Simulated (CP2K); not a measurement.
# CH2Cl2 (SMILES ClCCl) at PM3

Aim: the energy change on altering one bond length of CH2Cl2 at PM3, from 2 runs. 

The results are computed with CP2K 2026.2.

5 further runs of the same task are left out: 5 that didn't finish.

**Measured values to compare with.**

From NIST CCCBDB, for the gas: dipole moment 1.6 D.

How close the calculation comes is told below.

### 1 The system as given

CH2Cl2: 5 atoms, total charge 0, spin state singlet. As SMILES, `ClCCl`. The coordinates come from a PBE0-D4/def2-TZVP relaxation.

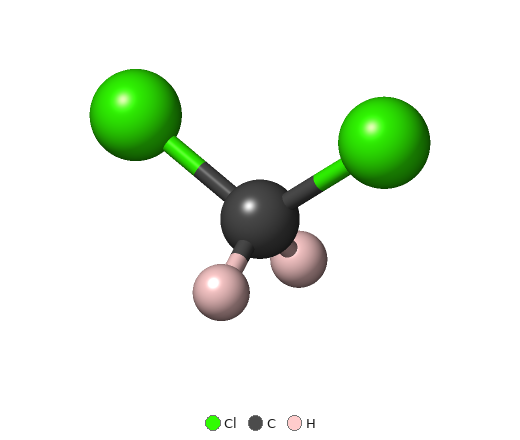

The structure, seen from a chosen angle (chlorine green, carbon dark grey, hydrogen pink).

### 2 The energy at PM3

The input, job.inp:

```
&GLOBAL
 PROJECT_NAME job
 RUN_TYPE ENERGY
 PRINT_LEVEL MEDIUM
&END
&FORCE_EVAL
 METHOD QUICKSTEP
 &DFT
  &QS
   METHOD PM3
   EPS_DEFAULT 1.0E-10
   &SE
    &COULOMB
     CUTOFF [angstrom] 50
     RC_RANGE [angstrom] 0
    &END
    &EXCHANGE
     CUTOFF [angstrom] 50
     RC_RANGE [angstrom] 0
    &END
   &END
  &END
  &POISSON
   PERIODIC NONE
   POISSON_SOLVER ANALYTIC
  &END
  &SCF
   SCF_GUESS ATOMIC
   EPS_SCF 1.0E-07
   MAX_SCF 150
   ADDED_MOS 8
   &DIAGONALIZATION
    ALGORITHM STANDARD
   &END
   &MIXING
    METHOD DIRECT_P_MIXING
    ALPHA 0.4
   &END
  &END
  &PRINT
   &MOMENTS
    PERIODIC F
    REFERENCE COM
    MAX_MOMENT 1
   &END
   &MO ON
    ENERGIES T
    OCCUPATION_NUMBERS T
    NDIGITS 6
    &EACH
     QS_SCF 0
    &END
    ADD_LAST NUMERIC
   &END
   &HIRSHFELD OFF
   &END
  &END
 &END
 &SUBSYS
  &CELL
   ABC 18.2 18.3 18
   PERIODIC NONE
  &END
  &COORD
   UNIT bohr
   Cl     3.0816709    -0.6399935     0.5014577
   C     -0.1910324    -0.1562237     0.1188449
   Cl    -0.8961459     2.4272587    -1.8609267
   H     -0.9921251    -1.8456955    -0.7258249
   H     -1.0023296     0.2146729     1.9664679
  &END
  &TOPOLOGY
   &CENTER_COORDINATES
   &END
  &END
 &END
&END
```

The run is started by

```
$ OMP_NUM_THREADS=1 cp2k.psmp -i job.inp > job.out 2>&1
```

Log:

```text
CP2K| version string:                                       CP2K version 2026.2
[...]
 GLOBAL| Method name                                                        CP2K
[...]
 GLOBAL| Run type                                                         ENERGY
[...]
 *** WARNING in qs_environment.F:2210 :: More added MOs requested than     ***
 *** available. The full set of unoccupied MOs will be used. Use           ***
 *** 'ADDED_MOS -1' to always use all available MOs and to get rid of this ***
[...]
                             - Atoms:                                          5
[...]
                             - Spherical basis functions:                     14
[...]
 Number of electrons:                                                         20
[...]
     1 P_Mix/Diag. 0.40E+00    0.0     0.76841209       -25.6186746242 -2.56E+01
[...]
    21 DIIS/Diag.  0.23E-07    0.0     0.00000004       -28.7714532365 -9.95E-14
  *** SCF run converged in    21 steps ***
  Core-core repulsion energy [eV]:                            875.74791078851911
  Core Hamiltonian energy [eV]:                             -1166.78837554376673
  Two-electron integral energy [eV]:                         -983.74118674554609
  Electronic energy [eV]:                                   -1658.65896891653961
  Total energy [eV]:                                         -782.91105812802073
  Atomic reference energy [eV]:                               782.20990951107945
  Heat of formation [kcal/mol]:                               -16.16887249929932
[...]
 SE_DIPOLE| Moment [Debye]          0.88659009       0.72504319      -0.55150423
 SE_DIPOLE| Derivative [a.u.]       0.00000000       0.00000000       0.00000000
 ENERGY| Total FORCE_EVAL ( QS ) energy [hartree]            -28.771453236450764
[...]
```

Run time: 0.28 s. Hardware: 1 thread of Arm Neoverse V1, shared host.

### 3 The distorted shape, same level

The input, run.inp:

```
&GLOBAL
 PROJECT_NAME run
 RUN_TYPE ENERGY
 PRINT_LEVEL MEDIUM
&END GLOBAL

&FORCE_EVAL
 METHOD Quickstep
 &DFT
  CHARGE 0
  MULTIPLICITY 1
  &QS
   METHOD PM3
   EPS_DEFAULT 1.0E-10
   &SE
    &COULOMB
     CUTOFF [angstrom] 50
     RC_RANGE [angstrom] 0
    &END COULOMB
    &EXCHANGE
     CUTOFF [angstrom] 50
     RC_RANGE [angstrom] 0
    &END EXCHANGE
   &END SE
  &END QS
  &POISSON
   PERIODIC NONE
   POISSON_SOLVER ANALYTIC
  &END POISSON
  &SCF
   SCF_GUESS ATOMIC
   EPS_SCF 1.0E-07
   MAX_SCF 150
   ADDED_MOS 8
   &DIAGONALIZATION
    ALGORITHM STANDARD
   &END DIAGONALIZATION
   &MIXING
    METHOD DIRECT_P_MIXING
    ALPHA 0.4
   &END MIXING
  &END SCF
  &PRINT
   &MOMENTS
    PERIODIC F
    REFERENCE COM
    MAX_MOMENT 1
   &END MOMENTS
   &MO ON
    ENERGIES T
    OCCUPATION_NUMBERS T
    NDIGITS 6
    &EACH
     QS_SCF 0
    &END EACH
    ADD_LAST NUMERIC
   &END MO
   &HIRSHFELD OFF
   &END HIRSHFELD
  &END PRINT
 &END DFT
 &SUBSYS
  &CELL
   ABC [angstrom] 18.3 18.9 18.5
   PERIODIC NONE
  &END CELL
  &COORD
   UNIT bohr
   Cl     3.4342276    -1.9317385     1.4913454
   C      0.1615243    -1.4479686     1.1087326
   Cl    -0.8961459     2.4272587    -1.8609267
   H     -0.6395684    -3.1374405     0.2640628
   H     -0.6497729    -1.0770721     2.9563556
  &END COORD
  &TOPOLOGY
   &CENTER_COORDINATES
   &END CENTER_COORDINATES
  &END TOPOLOGY
 &END SUBSYS
&END FORCE_EVAL
```

The run is started by

```
$ OMP_NUM_THREADS=1 cp2k.psmp -i run.inp > run.out 2>&1
```

Log:

```text
CP2K| version string:                                       CP2K version 2026.2
[...]
 GLOBAL| Method name                                                        CP2K
[...]
 GLOBAL| Run type                                                         ENERGY
[...]
 *** WARNING in qs_environment.F:2210 :: More added MOs requested than     ***
 *** available. The full set of unoccupied MOs will be used. Use           ***
 *** 'ADDED_MOS -1' to always use all available MOs and to get rid of this ***
[...]
                             - Atoms:                                          5
[...]
                             - Spherical basis functions:                     14
[...]
 Number of electrons:                                                         20
[...]
     1 P_Mix/Diag. 0.40E+00    0.0     0.77432120       -25.7737107201 -2.58E+01
[...]
    24 DIIS/Diag.  0.70E-07    0.0     0.00000010       -28.6512844093  7.11E-15
  *** SCF run converged in    24 steps ***
  Core-core repulsion energy [eV]:                            754.46120312481480
  Core Hamiltonian energy [eV]:                             -1163.24439761330063
  Two-electron integral energy [eV]:                         -741.71580711268155
  Electronic energy [eV]:                                   -1534.10230116964158
  Total energy [eV]:                                         -779.64109804482666
  Atomic reference energy [eV]:                               782.20990951107945
  Heat of formation [kcal/mol]:                                59.23820438208515
[...]
 SE_DIPOLE| Moment [Debye]         -0.39545012       3.02307166      -2.31500606
 SE_DIPOLE| Derivative [a.u.]       0.00000000       0.00000000       0.00000000
 ENERGY| Total FORCE_EVAL ( QS ) energy [hartree]            -28.651284409299912
[...]
```

Wall time 0.26 s (1 thread of Arm Neoverse V1, shared host).

### 4 Outcome

At PM3:

| quantity | value |
| --- | --- |
| first shape: total energy | -28.77145 Eh |
| first shape: dipole moment | 1.27 D |
| first shape: HOMO energy | -10.58 eV |
| first shape: LUMO energy | 0.43 eV |
| first shape: HOMO–LUMO gap | 11.01 eV |
| first shape: heat of formation | -16.2 kcal/mol |
| distorted shape: total energy | -28.65128 Eh |
| distorted shape: dipole moment | 3.83 D |
| distorted shape: HOMO energy | -9.94 eV |
| distorted shape: LUMO energy | -2.90 eV |
| distorted shape: HOMO–LUMO gap | 7.04 eV |
| distorted shape: heat of formation | 59.2 kcal/mol |
| energy change with the C2–Cl3 bond stretched from 1.762 to 2.643 Å | 3.270 eV |

What this shows: One bond (distorted shape) is far stretched, which a spin-restricted single reference describes badly. With the C2–Cl3 bond stretched from 1.762 to 2.643 Å the energy rises by 3.27 eV (75 kcal/mol). The first shape isn't relaxed at this level, so the change isn't measured from a minimum. A restricted reference can't describe the breaking bond well at this length. The measured dipole moment is 1.60 D (NIST CCCBDB); the computed value is 0.33 D (21 %) too low.
